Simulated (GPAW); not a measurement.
# How the form of the self-energy moves the gap of TiO2 (Anatase)

Wanted: the gap of TiO2 (Anatase) under several approximations, with cost.

Method: LDA and many-body steps on it, plane waves, in GPAW 26.7.0.

**The experiments to reproduce.**

- Gap 3.261 eV: indirect optical gap from reflection cut-off wavelength, 143 nm particles (bulk-like); UV-VIS-NIR reflection spectroscopy; 300 K; powder (commercial powder, mean particle diameter 143 nm, hand pressed) (“Part I: determination of a structure/property transformation mechanism responsible for changes in the point of zero change of anatase titania with decreasing particle size”, 2024, pmc:11477903).

- Gap 3.3 eV: indirect optical gap from Tauc plot; spectroscopic ellipsometry, Tauc plot; film (electron-beam evaporated polycrystalline film on Si, about 100 nm, slightly oxygen deficient (about 2 at%)) (“Defective TiO2 with high photoconductive gain for efficient and stable planar heterojunction perovskite solar cells”, 2016, pmc:4992141).

- Gap 3.98 eV: direct quasiparticle gap around Gamma; experiment quoted from earlier work; bulk crystal (anatase, value from earlier experiment) (quoted in “Giant exciton Mott density in anatase TiO2”, 2020, arxiv:2007.10051).

- Gap 3.17 eV: gap from valence band edge and flat band potential; valence-band XPS and Mott-Schottky plots; film (“Enhancement of Titania Photoanode Performance by Sandwiching Copper between Two Titania Layers”, 2020, pmc:7579609).

- Gap 3.18 ± 0.03 eV: direct optical gap from Kubelka-Munk plot; UV-Vis diffuse reflectance; 300 K; powder (“Effect of Ethylene Glycol: Citric Acid Molar Ratio and pH on the Morphology, Vibrational, Optical and Electronic Properties of TiO2 and CuO Powders Synthesized by Pechini Method”, 2022, pmc:9369947).

This is a selection; 13 further reports are not listed.

### Step 1. Starting point

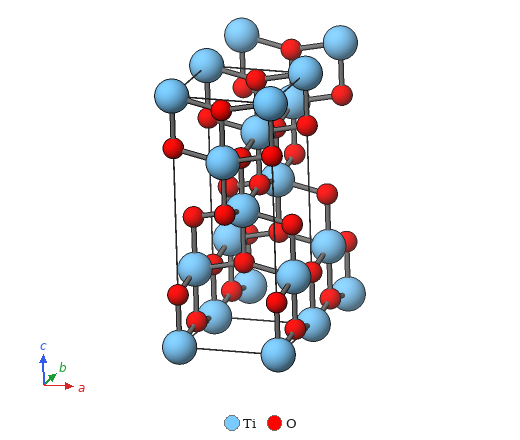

The cell as given, slightly off an axis (titanium blue, oxygen red). 1×2×1 cells are drawn. This picture shows the conventional cell, with its axes. Some periodic images of atoms are drawn too.

Structure file:

```xyz
6
Lattice="-1.8921 1.8921 4.7573 1.8921 -1.8921 4.7573 1.8921 1.8921 -4.7573" Properties=species:S:1:pos:R:3 pbc="T T T"
Ti    0.0000    0.0000    0.0000
Ti    0.0000    1.8921    2.3786
O     0.0000    0.0000    1.9800
O     0.0000    1.8921    4.3586
O     0.0000    1.8921    0.3987
O     0.0000    0.0000    7.5346
```

The cell and positions come from the Crystallography Open Database and are kept as given unless a step says otherwise.

### Step 2. Empty states on the mesh, 6×6×6 mesh, 91 bands

This step: GPAW 26.7.0; DFT, LDA, plane waves, PAW.

The sums over transitions need many empty states on a uniform mesh; this step solves for them.

Input file run.py:

```python
import json
import numpy as np
from gpaw.mpi import world
from gpaw import GPAW

calc = GPAW('gs.gpw').fixed_density(kpts={'size': (6, 6, 6), 'gamma': True},
    nbands=106,
    convergence={'bands': 91},
    txt='nscf.txt')
calc.write('full.gpw', mode='all')
res = {}
kpts = calc.get_ibz_k_points()
res['kpts'] = kpts
res['eigenvalues'] = [calc.get_eigenvalues(kpt=k) for k in range(len(kpts))]
res['n_electrons'] = calc.get_number_of_electrons()

if world.rank == 0:
    with open('result.json', 'w') as f:
        json.dump(res, f, default=lambda x: x.tolist())
```

The run is started by

```
> mpirun -n 4 gpaw python run.py
```

Numbers of over 12 decimals in the logs are rounded to 6 here.

What it wrote:

```text
Diagonalizing LCAO Hamiltonian
Converting LCAO to pw mode
convergence criteria:
- Maximum integral of absolute [eigenst]ate change: 4e-08 eV^2 / valence electron
maximum number of iterations: 100

SCF iterations
|iter     |     time |      energy | eigst |  dens |
|iter:   1|  |             | +3.70 |       |
|iter:   2|  |             | +2.34 |       |
|iter:   3|  |             | +1.15 |       |
[...]
|iter:  10|  |             | -6.92 |       |
|iter:  11|  |             | -7.39 |       |
|iter:  12|  |             | -8.08c|       |
SCF steps: 12
  __  _  _
 | _ |_)|_||  |
 |__||  | ||/\| - 26.7.0

Input parameters:
  mode=PW(ecut=600.0),
  convergence={'bands': 91},
  gpts=array([32, 32, 32]),
  kpts=MonkhorstPack(size=(6, 6, 6), gamma=True),
  maxiter=100,
  nbands=106,
  occupations=Occupations(name='fermi-dirac', width=0.001, fixmagmom=False),
  parallel={},
  xc=XC(name='LDA')
# Writing to full.gpw (mode='all')
  [... matrices ...]

timing:  # [seconds]
  Total: 0.100  # ━━━━━━━━━━━━━━━━━━━━━━━━━━━━━━━━━━━━━━━━━━━━━━━━━━━━━━━━━━━
```

Wall time 32 s (4 MPI ranks of Intel Xeon Platinum 8488C (Sapphire Rapids), shared host); peak memory 1.2 GiB.

Numbers from this step:

```yaml
gap: 2.069 eV
k_of_the_valence_top: 0.5, 0.5, 0
k_of_the_conduction_bottom: 0, 0, 0
least_direct_gap: 2.388 eV
k_points_computed: 30
lowest_point_of_the_top_converged_band_above_the_valence_top: 48.74 eV
```

On this mesh the gap is 2.069 eV.

### Step 3. G0W0, Godby-Needs plasmon pole

Now the one-shot GW correction: screening in the RPA, then the self-energy of the levels asked for.

This step: G0W0 with a vertex from the rALDA kernel on LDA, plane waves, PAW.

Input file run.py:

```python
import json
import numpy as np
from gpaw.mpi import world
from gpaw.response.g0w0 import G0W0

gw = G0W0('full.gpw',
    filename='gw',
    kpts=[0, 14, 26],
    bands=(22, 26),
    ecut=65,
    nbands=81,
    integrate_gamma='WS',
    ppa=True,
    xc='rALDA',
    fxc_mode=None,
    fxc_modes=['GWP', 'GWS', 'GWG'],
    do_GW_too=True)
gw.calculate()
res = {mode: {k: v for k, v in r.items() if k != 'sigma_eskwn'}
       for mode, r in gw.all_results.items()}

if world.rank == 0:
    with open('result.json', 'w') as f:
        json.dump(res, f, default=lambda x: x.tolist())
```

The run is started by

```
> mpirun -n 4 gpaw python run.py
```

What it wrote:

```text
Using integrator: PointIntegrator
FrequencyGridDescriptor(from 0.000+0.000j to 0.000+27.211j eV, 2 points)
Nonperiodic BCs:  [False False False]
Using integrator: PointIntegrator
FrequencyGridDescriptor(from 0.000+0.000j to 0.000+27.211j eV, 2 points)
Nonperiodic BCs:  [False False False]
  ___  _ _ _
 |   || | | |
 | | || | | |
 |__ ||_____|
 |___|

BZ k-points: Symmetries present (total): 8

  [... matrices ...]
216 k-points: 6 x 6 x 6 Monkhorst-Pack grid + [1/12,1/12,1/12]
30 k-points in the irreducible part of the Brillouin zone
       k-points in crystal coordinates                weights
   0:     0.00000000    0.00000000    0.00000000          1/216
   1:     0.16666667   -0.16666667    0.00000000          4/216
   2:     0.16666667   -0.16666667    0.16666667          4/216
   3:     0.16666667    0.00000000    0.00000000          8/216
   4:     0.16666667    0.16666667   -0.16666667          2/216
   5:     0.33333333   -0.33333333    0.00000000          4/216
   6:     0.33333333   -0.33333333    0.16666667          8/216
   7:     0.33333333   -0.33333333    0.33333333          4/216
   8:     0.33333333   -0.16666667    0.00000000         16/216
   9:     0.33333333   -0.16666667    0.16666667          8/216
          ...
  29:     0.50000000    0.50000000    0.50000000          1/216

Distributing spins, k-points and bands (1 x 3 x 4) over 4 processes
Number of blocks: 1

Quasi particle states:
k-points (IBZ indices): [0, 14, 26]
Band range: (22, 26)
  [... matrices ...]
Computational parameters:
Plane wave cut-off: 65 eV
Number of bands: 81
Coulomb cutoff: None
Broadening: 0.1 eV

fxc modes: GW, GWG, GWP, GWS
Kernel: rALDA
Using Godby-Needs plasmon-pole approximation:
  Fitting energy: i*E0, E0 = 1.000 Hartree
Summing all q:

Calculating screened Coulomb potential
No Coulomb truncation
FrequencyGridDescriptor(from 0.000+0.000j to 0.000+27.211j eV, 2 points)
Removing empty qpoint cache files...

Calculating chi0 body with:
    Ground state adapter containing:
    Number of spins: 1
    Number of kpoints: 216
    Number of irreducible kpoints: 30
    Number of completely occupied states: 24
    Number of partially occupied states: 24
    Occupied states memory: 12.0 M / cpu

    Linear response parametrization:
    q_c: [1.3877787807814457e-17, 1.3877787807814457e-17, 1.3877787807814457e-17]
    Number of frequency points: 2
    Planewave cutoff: 65.0
    Number of bands: 81
    Number of planewaves: 79
    Broadening (eta): 1e-06
    comm.size: 4
    kncomm.size: 4
    blockcomm.size: 1

    Memory estimate of potentially large arrays:
        chi0_wGG: 0.190460 M / cpu
Integrating chi0 body.

Symmetries of q_c:
    Direct symmetries (Uq -> q): 8
    Indirect symmetries (TUq -> q): 8
In total 16 allowed symmetries.

  [... matrices ...]
30 groups of equivalent kpoints. 86.111111% reduction.

Integral kind: response function
Integrating chi0 head and wings.

Symmetries of q_c:
    Direct symmetries (Uq -> q): 8
    Indirect symmetries (TUq -> q): 8
In total 16 allowed symmetries.

  [... matrices ...]
30 groups of equivalent kpoints. 86.111111% reduction.

Integral kind: response function wings
Calculating rALDA kernel at 65.0 eV cutoff
q point 0 complete
q point 1 complete
q point 2 complete
q point 3 complete
q point 4 complete
q point 5 complete
[...]
q point 9 complete
q point 10 complete
q point 11 complete
[... the further q-points ...]

Results:
f:      Occupation numbers
eps:     KS-eigenvalues [eV]
vxc:     KS vxc [eV]
exx:     Exact exchange [eV]
sigma:   Self-energies [eV]
dsigma:  Self-energy derivatives
Z:       Renormalization factors
qp:      QP-energies [eV]

k-point 0 (0): (0.000, 0.000, 0.000)                GWP
band       f     eps     vxc     exx   sigma  dsigma       Z      qp
                                                                  GWP
  22   1.000   3.269 -20.473 -25.149   5.193  -0.345   0.743   3.653
  23   1.000   3.269 -20.473 -25.149   5.193  -0.345   0.743   3.653
  24   0.000   5.783 -21.088 -13.060  -5.309  -0.300   0.769   7.875
  25   0.000   6.555 -22.466 -13.432  -6.044  -0.327   0.754   8.808
                                                                  GWS
  22   1.000   3.269 -20.473 -25.149   4.817  -0.308   0.764   3.376
  23   1.000   3.269 -20.473 -25.149   4.817  -0.308   0.764   3.376
[...]
GWG
[...]
GW
[...]
k-point 1 (14): (0.333, 0.333, -0.333)                GWP
band       f     eps     vxc     exx   sigma  dsigma       Z      qp
                                                                  GWP
[...]
GWS
[...]
GWG
[...]
GW
[...]
k-point 2 (26): (0.500, 0.500, 0.000)                GWP
band       f     eps     vxc     exx   sigma  dsigma       Z      qp
                                                                  GWP
[...]
GWS
[...]
GWG
[...]
GW
[...]
23   1.000   3.714 -21.090 -25.671   4.978  -0.319   0.758   4.015
  24   0.000   7.063 -23.044 -13.873  -5.902  -0.322   0.756   9.535
  25   0.000   7.063 -23.044 -13.873  -5.902  -0.322   0.756   9.535
```

Elapsed: 14 min, on 4 MPI ranks; peak memory 4.6 GiB; 57 min of CPU time.

This step gave:

| Item | Value |
| --- | --- |
| gap with the vertex in the polarisability | 3.710 eV |
| gap with the vertex in the self-energy | 4.328 eV |
| gap with the vertex in both | 4.041 eV |
| G0W0 gap on the points computed | 4.011 eV |
| least direct G0W0 gap on the computed points | 4.331 eV |
| Z at the valence top | 0.7580 |
| Z at the conduction bottom | 0.7769 |
| starting gap on the mesh | 2.069 eV |
| k of the valence top | 0.5, 0.5, 0 |
| k of the conduction bottom | 0, 0, 0 |

The gap on the mesh goes from 2.07 eV to 4.01 eV, a correction of +1.94 eV.

### Step 4. G0W0 with rALDA vertex

Edit run.py of step 3 so:

```diff
@@ -9,4 +9,4 @@
     bands=(22, 26),
-    ecut=65,
-    nbands=81,
+    ecut=39,
+    nbands=37,
     integrate_gamma='WS',
@@ -14,5 +14,3 @@
     xc='rALDA',
-    fxc_mode=None,
-    fxc_modes=['GWP', 'GWS', 'GWG'],
-    do_GW_too=True)
+    fxc_mode='GWG')
 gw.calculate()
```

The run is started by

```
> mpirun -n 4 gpaw python run.py
```

What it wrote:

```text
Using integrator: PointIntegrator
FrequencyGridDescriptor(from 0.000+0.000j to 0.000+27.211j eV, 2 points)
Nonperiodic BCs:  [False False False]
Using integrator: PointIntegrator
FrequencyGridDescriptor(from 0.000+0.000j to 0.000+27.211j eV, 2 points)
Nonperiodic BCs:  [False False False]
  ___  _ _ _
 |   || | | |
 | | || | | |
 |__ ||_____|
 |___|

BZ k-points: Symmetries present (total): 8

  [... matrices ...]
216 k-points: 6 x 6 x 6 Monkhorst-Pack grid + [1/12,1/12,1/12]
30 k-points in the irreducible part of the Brillouin zone
       k-points in crystal coordinates                weights
   0:     0.00000000    0.00000000    0.00000000          1/216
   1:     0.16666667   -0.16666667    0.00000000          4/216
   2:     0.16666667   -0.16666667    0.16666667          4/216
[...]
9:     0.33333333   -0.16666667    0.16666667          8/216
          ...
  29:     0.50000000    0.50000000    0.50000000          1/216

Distributing spins, k-points and bands (1 x 3 x 4) over 4 processes
Number of blocks: 1

Quasi particle states:
k-points (IBZ indices): [0, 14, 26]
Band range: (22, 26)
  [... matrices ...]
Computational parameters:
Plane wave cut-off: 39 eV
Number of bands: 37
Coulomb cutoff: None
Broadening: 0.1 eV

fxc modes: GWG
Kernel: rALDA
Using Godby-Needs plasmon-pole approximation:
  Fitting energy: i*E0, E0 = 1.000 Hartree
Summing all q:

Calculating screened Coulomb potential
No Coulomb truncation
FrequencyGridDescriptor(from 0.000+0.000j to 0.000+27.211j eV, 2 points)
Removing empty qpoint cache files...

Calculating chi0 body with:
    Ground state adapter containing:
    Number of spins: 1
    Number of kpoints: 216
    Number of irreducible kpoints: 30
    Number of completely occupied states: 24
[...]
Number of planewaves: 33
    Broadening (eta): 1e-06
    comm.size: 4
    kncomm.size: 4
    blockcomm.size: 1

    Memory estimate of potentially large arrays:
        chi0_wGG: 0.033234 M / cpu
Integrating chi0 body.

Symmetries of q_c:
    Direct symmetries (Uq -> q): 8
    Indirect symmetries (TUq -> q): 8
In total 16 allowed symmetries.

  [... matrices ...]
30 groups of equivalent kpoints. 86.111111% reduction.

Integral kind: response function
Integrating chi0 head and wings.

Symmetries of q_c:
    Direct symmetries (Uq -> q): 8
    Indirect symmetries (TUq -> q): 8
In total 16 allowed symmetries.

  [... matrices ...]
30 groups of equivalent kpoints. 86.111111% reduction.

Integral kind: response function wings
Calculating rALDA kernel at 39.0 eV cutoff
q point 0 complete
q point 1 complete
q point 2 complete
[...]
q point 10 complete
q point 11 complete
[... the further q-points ...]

Results:
f:      Occupation numbers
eps:     KS-eigenvalues [eV]
vxc:     KS vxc [eV]
exx:     Exact exchange [eV]
sigma:   Self-energies [eV]
dsigma:  Self-energy derivatives
Z:       Renormalization factors
qp:      QP-energies [eV]

k-point 0 (0): (0.000, 0.000, 0.000)                GWG
band       f     eps     vxc     exx   sigma  dsigma       Z      qp
                                                                  GWG
  22   1.000   3.269 -20.473 -25.149   4.934  -0.385   0.722   3.455
  23   1.000   3.269 -20.473 -25.149   4.934  -0.385   0.722   3.455
  24   0.000   5.783 -21.088 -13.060  -4.325  -0.340   0.746   8.547
[...]
k-point 1 (14): (0.333, 0.333, -0.333)                GWG
band       f     eps     vxc     exx   sigma  dsigma       Z      qp
                                                                  GWG
[...]
k-point 2 (26): (0.500, 0.500, 0.000)                GWG
band       f     eps     vxc     exx   sigma  dsigma       Z      qp
                                                                  GWG
[...]
24   0.000   7.063 -23.044 -13.873  -5.112  -0.392   0.718   9.979
  25   0.000   7.063 -23.044 -13.873  -5.111  -0.392   0.719   9.980
```

Elapsed: 3.2 min, on 4 MPI ranks; peak memory 4.1 GiB.

Numbers from this step:

```yaml
quasiparticle_gap_on_the_points_computed: 4.568 eV
least_direct_quasiparticle_gap_on_the_computed_points: 4.918 eV
z_at_the_valence_top: 0.7296
z_at_the_conduction_bottom: 0.7463
starting_gap_on_the_mesh: 2.069 eV
k_of_the_valence_top: 0.5, 0.5, 0
k_of_the_conduction_bottom: 0, 0, 0
```

Against G0W0 in GPAW (6×6×6 mesh, 81 bands, screening to 65 eV, Godby-Needs plasmon pole), the gap moves by +0.557 eV.

### Step 5. Side by side

Times are wall times on 4 MPI ranks of Intel Xeon Platinum 8488C (Sapphire Rapids), shared host, good to a factor of about two.

```csv
run,mesh,bands,screening cutoff (eV),DFT gap (eV),gap on the mesh (eV),direct (eV),time
"G0W0, Godby-Needs plasmon pole",6×6×6,81,65,2.069,4.011,4.331,14 min
G0W0 with rALDA vertex,6×6×6,37,39,2.069,4.568,4.918,3.2 min
```

### Step 6. What came out

```json
{
  "G0W0, Godby-Needs plasmon pole": "4.011 eV",
  "G0W0 with rALDA vertex": "4.568 eV",
  "known limits": "not at the basis limit"
}
```

What this shows: G0W0 with rALDA vertex: +0.557 eV against G0W0, Godby-Needs plasmon pole, at other bands or cutoff, so not like for like. With the rALDA kernel as a vertex the gap is 3.71 eV (in the polarisability), 4.33 eV (in the self-energy) and 4.04 eV (in both), against 4.01 eV without. Against experiment, by G0W0, Godby-Needs plasmon pole: the gap of 4.01 eV lies +0.75 eV from the measured 3.261 eV (indirect, 300 K, 2024); the gap of 4.01 eV lies +0.71 eV from the measured 3.3 eV (indirect, 2016); the direct gap of 4.33 eV lies +0.35 eV from the measured 3.98 eV (electronic, quoted 2020); the gap of 4.01 eV lies +0.84 eV from the measured 3.17 eV (kind not stated, 2020); the direct gap of 4.33 eV lies +1.15 eV from the measured 3.18 ± 0.03 eV (direct, 300 K, 2022). An exciton line or allowed optical edge lies below the quasiparticle gap by the binding energy; a forbidden edge can push the onset above it. These are gaps on the mesh, at modest bands and cutoff. The calculation has static nuclei and no excitons; a measured gap holds zero-point and thermal motion, which mostly lowers it. A miss this large is more than these effects usually give: tightly bound excitons can cover part of it, absorption edges can read low, one-shot GW can overshoot, and the runs shown don't tell these apart. Bands and cutoff are finite, so the gap is not at the basis limit. The miss can reach some tenths of an eV and take either sign; the mesh is an error of its own. These stock PAW sets were not made for GW. In the G0W0 runs levels were corrected at 3 k points alone, so a gap called «on the mesh» is the least over those, and an edge elsewhere would be missed. Mesh or cutoff lie under what a gap needs, so these runs test behaviour and cost; their gaps are not to be quoted.

[Paths, hosts, dates, memory and timing lines, banners, echoed tables and standing remarks are left out of the program output.]

[Logs are printed without paths, hosts, clocks, repeated set-up lines and the standing remarks that a program may print on its own settings, such as how far it seeks lower states.]

[Runs of the session that timed out or met a known fault of the program may be left out.]

[Hosts, paths, dates, database ids (printed as entryN), source tags and the programs' standing remarks are cut or masked in the printed files.]
